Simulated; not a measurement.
# SrHI: the cell at several levels of theory, part 2 of 3

Plane waves.

**3. r2SCAN+rVV10: cell and atoms**

The cell of step 2 is the starting point.

The input, input.yaml:

```yaml
crystal:
  lattice:
    - [4.294233397, 0.0, 0.0]
    - [0.0, 4.294233397, 0.0]
    - [0.0, 0.0, 8.1904506459]
  atoms:
    - { symbol: Sr, position: [0.0, 0.5, 0.1560596868] }
    - { symbol: Sr, position: [0.5, 0.0, 0.8439403132] }
    - { symbol: H, position: [0.5, 0.5, 0.0] }
    - { symbol: H, position: [0.0, 0.0, 0.0] }
    - { symbol: I, position: [0.0, 0.5, 0.6647670965] }
    - { symbol: I, position: [0.5, 0.0, 0.3352329035] }
kpoints:
  mp_grid: { grid: [6, 6, 4] }
hamiltonian:
  xc: r2scan
  dispersion: rvv10
scf:
  occupations: { method: fermi_dirac, width: 0.02 }
relax:
  f_tol: 0.005
  cell: {}
output:
  write_density: true
  write_potential: true
  elf: true
  volumetric_format: npy
```

The run is started by

```console
$ dft run input.yaml --threads 2 --pin off --max-ram 29491MiB --backend cpu --events-out ev --progress --plain --runs-dir out
```

The log of the run:

```text
Engine: dft, x86_64-unknown-linux-gnu
Pseudopotentials: kind: paw
Pseudopotential: Sr, paw, valence charge 10, recommended cutoff 500 eV (meta_gga), Sr.paw
Pseudopotential: H, paw, valence charge 1, recommended cutoff 500 eV (meta_gga), H.paw
Pseudopotential: I, paw, valence charge 17, recommended cutoff 500 eV (meta_gga), I.paw
Functional definition: r2SCAN+rVV10
  parameter k0 = 0.174
  parameter k1 = 0.065
  parameter a1 = 4.9479
  exchange = r2scan_x(k0 = k0, k1 = k1, a1 = a1)
  correlation = r2scan_c + rvv10(11.95, 0.0093)
Crystal: 6 atoms, lattice volume = 151.036 Å³
Basis set: ecut = 500 eV, 3805 PW (Γ), exchange–correlation on 144×144×288 points (64 copies of the dense FFT grid, shifted against one another)
Bands: 34, of which v1, the nominal top of the filled ones, is band 28 counted from 1 (27 counted from 0)
Symmetry: 16 space group operations
Space group: P4/nmm (ITA 129), of the structure as read, at distance tolerance 5.3e-5 Å
k-points: 30 of 144
Non-local potential: Sr, projectors of the file, l = 0: 3, l = 1: 2, l = 2: 2
Non-local potential: H, projectors of the file, l = 0: 2, l = 1: 1
Non-local potential: I, projectors of the file, l = 0: 2, l = 1: 2, l = 2: 2, l = 3: 2
PAW form: soft (Blöchl's): semilocal exchange-correlation on the pseudo side does not see the compensation charge
rVV10 density: all electrons in the spheres
PAW frozen core: Sr, regenerated for the run's functional (the file was generated under x = pbe(κ = 0.804, μ = 0.2195149727645171), c = pbe(β = 0.06672455060314922))
PAW frozen core: I, regenerated for the run's functional (the file was generated under x = pbe(κ = 0.804, μ = 0.2195149727645171), c = pbe(β = 0.06672455060314922))
PAW one-centre angular grid: Sr, 302 points (default); XC on 160 Gauss nodes
PAW one-centre angular grid: H, 302 points (default); XC on 160 Gauss nodes
PAW one-centre angular grid: I, 590 points (default); XC on 160 Gauss nodes
Initial density: superposition of atomic densities (neutral atoms: chi_scale 0, normalization atom), corrected by the library's trained network
Initial wavefunctions: pseudopotential atomic-orbital guess
Functional: x = r2scan, c = r2scan + rvv10(b = 11.95, C = 0.0093); τ floored in thin density (d = 2e-4 eV/Å³)
SCF iter   1: F=—  HF=-22199.134597 eV  |F-HF|=—  |Δ(HF+E_count)|=         —  Δρ=3.12e-3  dr2=1.59e-2  dr2_τ=1.26e-2  ethr=1.77e-3  ⟨swp⟩=13.6  Hψ=6141  notcnv=0
preconditioner: auto → Resta (q_TF=auto, 2.312 Å⁻¹)  ε∞=2.5  [insulator: Δε(μ)=3.577 eV  Ē_g=13.889 eV  σ=0.020 eV  W_gap=1.00  n_scr=38 (ndim 8)  ℏωp=17.1 eV  f_vac=0.000  D(μ)=0.00/eV (n_scr^D=0)  ε∞_Penn≈2.5]
SCF iter   2: F=—  HF=-22199.229976 eV  |F-HF|=—  |Δ(HF+E_count)|=   9.54e-2  Δρ=1.85e-3  dr2=4.56e-3  dr2_τ=2.96e-4  ethr=2.84e-5  ⟨swp⟩=4.5  Hψ=2432  notcnv=0  defer=49
SCF iter   3: F=—  HF=-22199.230285 eV  |F-HF|=—  |Δ(HF+E_count)|=   3.09e-4  Δρ=3.64e-4  dr2=1.56e-4  dr2_τ=6.23e-5  ethr=8.14e-6  ⟨swp⟩=3.1  Hψ=2069  notcnv=0  defer=49
SCF iter   4: F=—  HF=-22199.230315 eV  |F-HF|=—  |Δ(HF+E_count)|=   3.06e-5  Δρ=1.37e-4  dr2=1.99e-5  dr2_τ=1.94e-6  ethr=2.79e-7  ⟨swp⟩=3.0  Hψ=1811  notcnv=0  defer=49
SCF iter   5: F=—  HF=-22199.230391 eV  |F-HF|=—  |Δ(HF+E_count)|=   7.56e-5  Δρ=2.46e-5  dr2=1.03e-6  dr2_τ=9.97e-8  ethr=3.56e-8  ⟨swp⟩=3.0  Hψ=1817  notcnv=0  defer=49
SCF iter   6: F=-22199.230391 eV  HF=-22199.230391 eV  |F-HF|=6.89e-9  |Δ(HF+E_count)|=   1.84e-7  Δρ=6.53e-6  dr2=6.62e-8  dr2_τ=4.60e-9  ethr=1.79e-10  ⟨swp⟩=11.0  Hψ=8132  notcnv=0
SCF 1 converged in 6 iterations: F = -22199.230391 eV  dr2 = 6.62e-8
relax step   1: F+E_penalty+E_count = -22199.23039111 eV  Δ(F+E_penalty+E_count) = +0.000e0 eV  max|allowed force component| = 5.061e-2 eV/Å  Δτ_max = 0.0000 Å  P = +0.626 GPa  Ω = 151.036 Å³  (6 SCF iters, dr2 threshold 1.00e-7 eV, accepted)
Crystal: 6 atoms, lattice volume = 154.639 Å³
Basis set: ecut = 500 eV, 3863 PW (Γ), exchange–correlation on 144×144×288 points (64 copies of the dense FFT grid, shifted against one another)
rVV10 density: all electrons in the spheres
Initial density: handed on by an earlier stage of this run
Initial wavefunctions: those handed on with the density
iter 1 solved again at ethr=1.13e-4 eV; its pass at ethr=3.10e-3 eV (dr2=6.32e-2 eV) is discarded
SCF iter   1: F=—  HF=-22199.212862 eV  |F-HF|=—  |Δ(HF+E_count)|=         —  Δρ=2.99e-3  dr2=6.55e-2  dr2_τ=5.50e-2  ethr=1.13e-4  ⟨swp⟩=2.2  Hψ=6192  notcnv=0
preconditioner: auto → Resta (q_TF=auto, 2.303 Å⁻¹)  ε∞=2.5  [insulator: Δε(μ)=3.656 eV  Ē_g=13.913 eV  σ=0.020 eV  W_gap=1.00  n_scr=38 (ndim 8)  ℏωp=16.9 eV  f_vac=0.001  D(μ)=0.00/eV (n_scr^D=0)  ε∞_Penn≈2.5]
SCF iter   2: F=—  HF=-22199.233589 eV  |F-HF|=—  |Δ(HF+E_count)|=   2.07e-2  Δρ=9.76e-4  dr2=3.65e-3  dr2_τ=2.14e-4  ethr=1.13e-4  ⟨swp⟩=4.1  Hψ=1960  notcnv=0
SCF iter   3: F=—  HF=-22199.232717 eV  |F-HF|=—  |Δ(HF+E_count)|=   8.72e-4  Δρ=3.76e-4  dr2=2.70e-4  dr2_τ=1.03e-5  ethr=6.52e-6  ⟨swp⟩=3.3  Hψ=1776  notcnv=0  defer=13
SCF iter   4: F=—  HF=-22199.232758 eV  |F-HF|=—  |Δ(HF+E_count)|=   4.15e-5  Δρ=1.08e-4  dr2=1.93e-5  dr2_τ=5.96e-7  ethr=4.82e-7  ⟨swp⟩=2.2  Hψ=1540  notcnv=0  defer=13
SCF iter   5: F=—  HF=-22199.232764 eV  |F-HF|=—  |Δ(HF+E_count)|=   5.57e-6  Δρ=2.03e-5  dr2=7.12e-7  dr2_τ=2.91e-8  ethr=3.44e-8  ⟨swp⟩=2.0  Hψ=1365  notcnv=0  defer=13
SCF iter   6: F=-22199.232764 eV  HF=-22199.232764 eV  |F-HF|=4.19e-9  |Δ(HF+E_count)|=   3.21e-7  Δρ=4.30e-6  dr2=3.10e-8  dr2_τ=1.49e-9  ethr=1.07e-9  ⟨swp⟩=11.0  Hψ=8140  notcnv=0
SCF 2 converged in 6 iterations: F = -22199.232764 eV  dr2 = 3.10e-8
relax step   2: F+E_penalty+E_count = -22199.23276422 eV  Δ(F+E_penalty+E_count) = -2.373e-3 eV  max|allowed force component| = 1.034e-1 eV/Å  Δτ_max = 0.0247 Å  P = -0.181 GPa  Ω = 154.639 Å³  energy of the carried Pulay correction = -5.812e-4 eV  (6 SCF iters, dr2 threshold 6.00e-7 eV, accepted)
Crystal: 6 atoms, lattice volume = 154.314 Å³
rVV10 density: all electrons in the spheres
iter 1 solved again at ethr=1.46e-5 eV; its pass at ethr=3.10e-3 eV (dr2=8.17e-3 eV) is discarded
SCF iter   1: F=—  HF=-22199.216801 eV  |F-HF|=—  |Δ(HF+E_count)|=         —  Δρ=1.63e-3  dr2=1.00e-2  dr2_τ=4.89e-2  ethr=1.46e-5  ⟨swp⟩=3.2  Hψ=5958  notcnv=0
preconditioner: auto → Resta (q_TF=auto, 2.304 Å⁻¹)  ε∞=2.5  [insulator: Δε(μ)=3.602 eV  Ē_g=13.881 eV  σ=0.020 eV  W_gap=1.00  n_scr=38 (ndim 8)  ℏωp=16.9 eV  f_vac=0.001  D(μ)=0.00/eV (n_scr^D=0)  ε∞_Penn≈2.5]
SCF iter   2: F=—  HF=-22199.235406 eV  |F-HF|=—  |Δ(HF+E_count)|=   1.86e-2  Δρ=6.91e-4  dr2=7.58e-4  dr2_τ=8.12e-5  ethr=1.46e-5  ⟨swp⟩=3.3  Hψ=1920  notcnv=0
SCF iter   3: F=—  HF=-22199.235227 eV  |F-HF|=—  |Δ(HF+E_count)|=   1.79e-4  Δρ=2.35e-4  dr2=5.15e-5  dr2_τ=5.21e-6  ethr=1.35e-6  ⟨swp⟩=2.0  Hψ=1496  notcnv=0
SCF iter   4: F=—  HF=-22199.235295 eV  |F-HF|=—  |Δ(HF+E_count)|=   6.83e-5  Δρ=4.33e-5  dr2=2.80e-6  dr2_τ=1.81e-7  ethr=9.20e-8  ⟨swp⟩=2.0  Hψ=1397  notcnv=0
SCF iter   5: F=-22199.235296 eV  HF=-22199.235296 eV  |F-HF|=6.88e-8  |Δ(HF+E_count)|=   7.66e-7  Δρ=1.00e-5  dr2=8.64e-8  dr2_τ=1.04e-8  ethr=1.07e-9  ⟨swp⟩=11.1  Hψ=7877  notcnv=0
SCF 3 converged in 5 iterations: F = -22199.235296 eV  dr2 = 8.64e-8
  Residual-converged pass: ⟨swp⟩=1.0  Hψ=1141  notcnv=0  max |occ|·‖R‖ = 7.0e-9 eV (tolerance 1.0e-8 eV)  dr2=8.64e-8  dr2_τ=1.04e-8  dr2_onsite=1.02e-9  max |Δocc| = 0.0e0
relax step   3: F+E_penalty+E_count = -22199.23529591 eV  Δ(F+E_penalty+E_count) = -2.532e-3 eV  max|allowed force component| = 3.410e-2 eV/Å  Δτ_max = 0.0257 Å  P = -0.100 GPa  Ω = 154.314 Å³  energy of the carried Pulay correction = -5.294e-4 eV  (5 SCF iters, dr2 threshold 6.00e-7 eV, accepted)
[... 11 lines left out ...]
relax step   4: F+E_penalty+E_count = -22199.23601625 eV  Δ(F+E_penalty+E_count) = -7.203e-4 eV  max|allowed force component| = 6.008e-3 eV/Å  Δτ_max = 0.0043 Å  P = +0.016 GPa  Ω = 153.931 Å³  energy of the carried Pulay correction = -4.681e-4 eV  (5 SCF iters, dr2 threshold 7.27e-8 eV, accepted)
[... 10 lines left out ...]
relax step   5: F+E_penalty+E_count = -22199.23624535 eV  Δ(F+E_penalty+E_count) = -2.291e-4 eV  max|allowed force component| = 7.171e-3 eV/Å  Δτ_max = 0.0021 Å  P = +0.006 GPa  Ω = 154.145 Å³  energy of the carried Pulay correction = -5.023e-4 eV  (5 SCF iters, dr2 threshold 2.53e-8 eV, accepted)
[... 12 lines left out ...]
relax step   6: F+E_penalty+E_count = -22199.23673709 eV  Δ(F+E_penalty+E_count) = -4.917e-4 eV  max|allowed force component| = 8.459e-4 eV/Å  Δτ_max = 0.0117 Å  P = +0.008 GPa  Ω = 155.051 Å³  energy of the carried Pulay correction = -6.468e-4 eV  (6 SCF iters, dr2 threshold 1.57e-8 eV, accepted)
rVV10 density: all electrons in the spheres
Initial wavefunctions: pseudopotential atomic-orbital guess (no wavefunctions were taken with the density)
iter 1 solved again at ethr=1.61e-6 eV; its pass at ethr=3.10e-3 eV (dr2=9.04e-4 eV) is discarded
SCF iter   1: F=—  HF=-22199.237181 eV  |F-HF|=—  |Δ(HF+E_count)|=         —  Δρ=7.61e-5  dr2=3.91e-7  dr2_τ=1.39e-6  ethr=1.61e-6  ⟨swp⟩=3.2  Hψ=8872  notcnv=0
eigensolver tolerance schedule: the retry pair's looser diagonalisation over-reported the residual by 2312.07 of it (diagonalisation noise at an unbounded share of the residual, at the tolerance the schedule requests for it); recorded, not acted on — ethr = c·dr2/N_el stays at c = 1.0e-1
preconditioner: auto → Resta (q_TF=auto, 2.302 Å⁻¹)  ε∞=2.5  [insulator: Δε(μ)=3.650 eV  Ē_g=13.881 eV  σ=0.020 eV  W_gap=1.00  n_scr=38 (ndim 8)  ℏωp=16.9 eV  f_vac=0.002  D(μ)=0.00/eV (n_scr^D=0)  ε∞_Penn≈2.5]
SCF iter   2: F=—  HF=-22199.237423 eV  |F-HF|=—  |Δ(HF+E_count)|=   2.42e-4  Δρ=3.91e-5  dr2=1.00e-7  dr2_τ=1.03e-6  ethr=6.98e-10  ⟨swp⟩=4.1  Hψ=2970  notcnv=0
SCF iter   3: F=—  HF=-22199.237433 eV  |F-HF|=—  |Δ(HF+E_count)|=   1.06e-5  Δρ=8.28e-6  dr2=5.95e-9  dr2_τ=4.23e-8  ethr=1.79e-10  ⟨swp⟩=2.0  Hψ=1570  notcnv=0
SCF iter   4: F=—  HF=-22199.237434 eV  |F-HF|=—  |Δ(HF+E_count)|=   5.00e-7  Δρ=6.73e-7  dr2=3.56e-10  dr2_τ=1.21e-10  ethr=1.06e-11  ⟨swp⟩=2.0  Hψ=1586  notcnv=0
SCF iter   5: F=-22199.237434 eV  HF=-22199.237434 eV  |F-HF|=3.64e-12  |Δ(HF+E_count)|=  2.44e-10  Δρ=1.83e-7  dr2=4.64e-11  dr2_τ=5.33e-12  ethr=1.00e-12  ⟨swp⟩=9.9  Hψ=6522  notcnv=0
SCF 7 converged in 5 iterations: F = -22199.237434 eV  dr2 = 4.64e-11
relax step   7: F+E_penalty+E_count = -22199.23743361 eV  Δ(F+E_penalty+E_count) = -6.965e-4 eV  max|allowed force component| = 8.984e-4 eV/Å  Δτ_max = 0.0000 Å  P = +0.010 GPa  Ω = 155.051 Å³  stress off target by 1.10e-2 GPa  SCF on the basis re-selected at this cell (its energy is not comparable with the rows above)  (5 SCF iters)
basis re-selected at this cell: Δ(F+E_penalty+E_count) = -6.965e-4 eV, ΔP = +0.003 GPa vs the last step (what re-selecting the basis moved, of the pressure what is left beyond the Pulay correction that the steps carried, after the strain that the cell walked since its last selection, with what the two solves' SCF thresholds leave and, on support functions, any second-order correction that the steps lacked; it is no measure of the basis error at this ecutwfc). This SCF's stress stands 1.10e-2 GPa from its target on what of the cell is left free (relax.cell.stress_tol is 5.00e-2 GPa) and its largest allowed force component is 8.98e-4 eV/Å (relax.f_tol is 5.00e-3 eV/Å): within both
SCF converged after 5 iterations
Free energy (F): -22199.237434 eV
Harris-Foulkes:  -22199.237434 eV  (|F-HF|=3.64e-12)
Internal energy: -22199.237434 eV  (E = F + TS)
E sigma→0 (E₀):  -22199.237434 eV
Fermi energy:    7.562719 eV
--- Per-component energies (eV) ---
  E_band       = -988.213511
  E_kinetic    = 895.689130
  E_local      = -5306.108411  (includes V_loc(G=0)·N_el)
  E_nonlocal   = 224.528536
  E_hartree    = 2381.810256
  E_xc         = -581.496282
  E_vxc        = -659.877931  (∫ρ·V_xc dr)
  E_paw        = -15110.891651  (= ΣΔE_a)
  E_vpaw       = -941.803260  (= ΣTr[D̂ρ^β])
  E_aug_tail   = -0.000616  (compensation charges beyond the density's cutoff)
  E_vtau       = 35.738574  (kinetic-family band-sum trace: ∫τ·v_τ [+ j·A + Jᵃ·Aᵃ] dr)
  E_ewald      = -4702.622427
  E_core_change = -0.145967  (= ΣΔE_core)
  E_smearing   = -0.000000  (= −TS)
  E_closure    = 0.000000  (closes the sum)
  Σ components = -22199.237434   (vs F -22199.237434, Δ=0.00e0)
--- Forces (eV/Å), atoms counted from 1 ---
  atom   1  Sr     0.00000000     0.00000000     0.00081557
  atom   2  Sr     0.00000000     0.00000000    -0.00081557
  atom   3  H      0.00000000     0.00000000     0.00000000
  atom   4  H      0.00000000     0.00000000    -0.00000000
  atom   5  I      0.00000000     0.00000000     0.00089841
  atom   6  I      0.00000000     0.00000000    -0.00089841
  max |Σ_I F_I| component: 6.51e-19 eV/Å
--- Stress (GPa, compression-positive) ---
        0.011019       0.000000       0.000000
        0.000000       0.011019       0.000000
        0.000000       0.000000       0.008982
  P = ⅓ Tr σ = 0.0103 GPa (0.103 kbar)
--- Band table (eV; the first three rows and the last of 30) ---
  k-point 0: bands = ["-39.0114", "-39.0110", "-39.0062", "-39.0060", "-38.9999", "-38.9999", "-38.9993", "-38.9993", "-38.9966", "-38.9964", "-29.3705", "-29.3458", "-10.9320", "-10.7673", "-10.7474", "-10.7474", "-10.6612", "-10.6612", "-6.5363", "-6.0904", "1.9992", "4.3125", "4.3452", "4.3452", "4.5024", "4.5652", "4.9075", "4.9075", "9.6542", "9.8036", "10.9540", "10.9540", "11.2313", "11.5984"]
  k-point 1: bands = ["-39.0114", "-39.0110", "-39.0062", "-39.0060", "-38.9999", "-38.9999", "-38.9993", "-38.9993", "-38.9966", "-38.9964", "-29.3705", "-29.3458", "-10.9290", "-10.7714", "-10.7473", "-10.7473", "-10.6613", "-10.6613", "-6.5125", "-6.1137", "2.1255", "3.5313", "4.3322", "4.3322", "4.5040", "4.9239", "4.9239", "5.3384", "9.5372", "10.0530", "10.9516", "10.9516", "10.9726", "11.5686"]
  k-point 2: bands = ["-39.0114", "-39.0111", "-39.0062", "-39.0060", "-38.9999", "-38.9999", "-38.9993", "-38.9993", "-38.9966", "-38.9964", "-29.3705", "-29.3458", "-10.9258", "-10.7756", "-10.7472", "-10.7472", "-10.6615", "-10.6615", "-6.4855", "-6.1401", "2.3358", "3.0433", "4.3200", "4.3200", "4.5055", "4.9396", "4.9396", "5.7452", "9.4423", "10.3839", "10.7439", "10.9496", "10.9496", "11.4924"]
  k-point 29: bands = ["-39.0115", "-39.0115", "-39.0052", "-39.0052", "-39.0001", "-39.0001", "-38.9993", "-38.9993", "-38.9961", "-38.9961", "-29.3475", "-29.3475", "-10.9053", "-10.9053", "-10.7948", "-10.7948", "-10.7399", "-10.7399", "-6.0129", "-6.0129", "2.8760", "2.8760", "3.6732", "3.6732", "3.9300", "3.9300", "4.3375", "4.3375", "10.6286", "10.6286", "11.0608", "11.0608", "12.1932", "12.1932"]
--- Relaxed structure (6 steps of the walk, 6 accepted, 1 SCFs on fresh bases) ---
  F+E_penalty+E_count = -22199.23743361 eV   max|allowed force component| = 8.984e-4 eV/Å   (the final SCF, on the basis selected at the relaxed cell)
  cell:  # Å, volume = 155.0510 Å³
    - [4.302757946116617, 3.4942096028311797e-34, 0.0]
    - [3.882455114256866e-34, 4.302757946116617, 0.0]
    - [0.0, 0.0, 8.374920190686897]
  atoms:
    - { symbol: Sr, position: [-3.416248755484714e-35, 0.5, 0.15513492866681505] }
    - { symbol: Sr, position: [0.5, 3.4673464932804147e-37, 0.8448650713331851] }
    - { symbol: H, position: [0.5, 0.5, 7.059943141814711e-20] }
    - { symbol: H, position: [-2.6278836580651637e-36, -1.843168399059595e-36, 7.059943141814706e-20] }
    - { symbol: I, position: [3.6790371212912313e-35, 0.5, 0.6677258827396437] }
    - { symbol: I, position: [0.5, 1.135099746747598e-36, 0.33227411726035666] }
```

It took 67 s on 2 threads of AMD EPYC 7R13 (Zen 3), shared host; peak memory 1.1 GiB.

Ionic steps:

```tsv
step	energy change (meV/atom)	largest force (eV/Å)	pressure (GPa)	volume (Å³/atom)
1	0.0	0.0506	0.63	25.173
2	-0.4	0.1034	-0.18	25.773
3	-0.8	0.0341	-0.10	25.719
4	-0.9	0.0060	0.02	25.655
5	-1.0	0.0072	0.01	25.691
6	-1.1	0.0008	0.01	25.842
7	-1.2	0.0009	0.01	25.842
```

Step 7 solves the same cell on a plane-wave basis chosen anew, so the energy can jump there without a move.

The table lists every geometry solved, with passes on a fresh basis, whose energies don't compare exactly with the rows above.

|  | before | after | change |
| --- | --- | --- | --- |
| a (Å) | 4.294 | 4.303 | +0.20 % |
| c (Å) | 8.190 | 8.375 | +2.25 % |
| volume (Å³/atom) | 25.173 | 25.842 | +2.66 % |
| shortest distance (Å) | 2.499 | 2.513 | +0.58 % |
| space group | P4/nmm | P4/nmm | same |

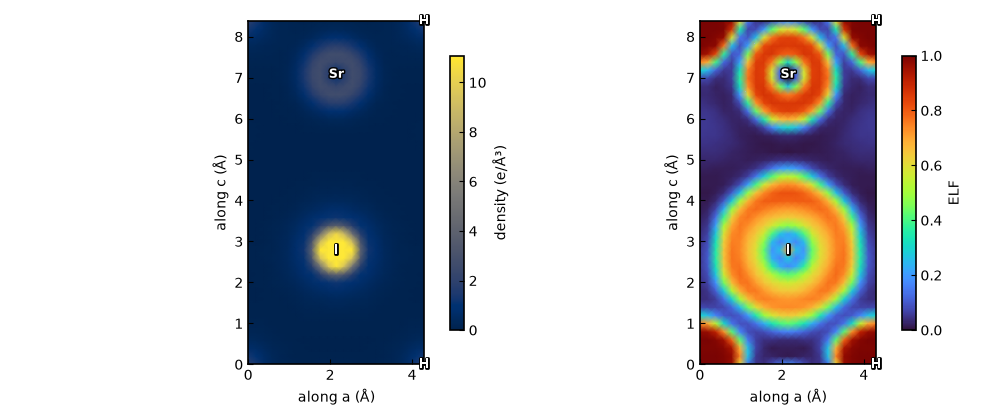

Density (left) and ELF (right) in a lattice plane of the grid's cell (edges 4.30 and 8.37 Å, at 0.000 of the third edge), which holds Sr and H and I. Only atoms in the plane are labelled; the density scale stops at 11.09 e/Å³. Both are smooth fields of the valence electrons: close to the nuclei they are not physical.

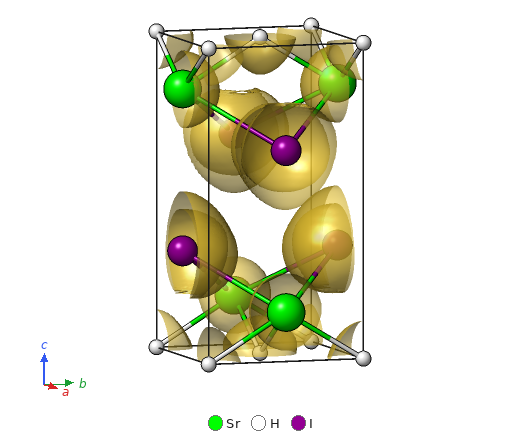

Surface of ELF = 0.75, drawn in one cell.

The highest ELF values outside the cores: 1.00 at H; 0.81 beside I, off the lines to its neighbours, 1.4 Å from I.

[end of part 2 of 3]
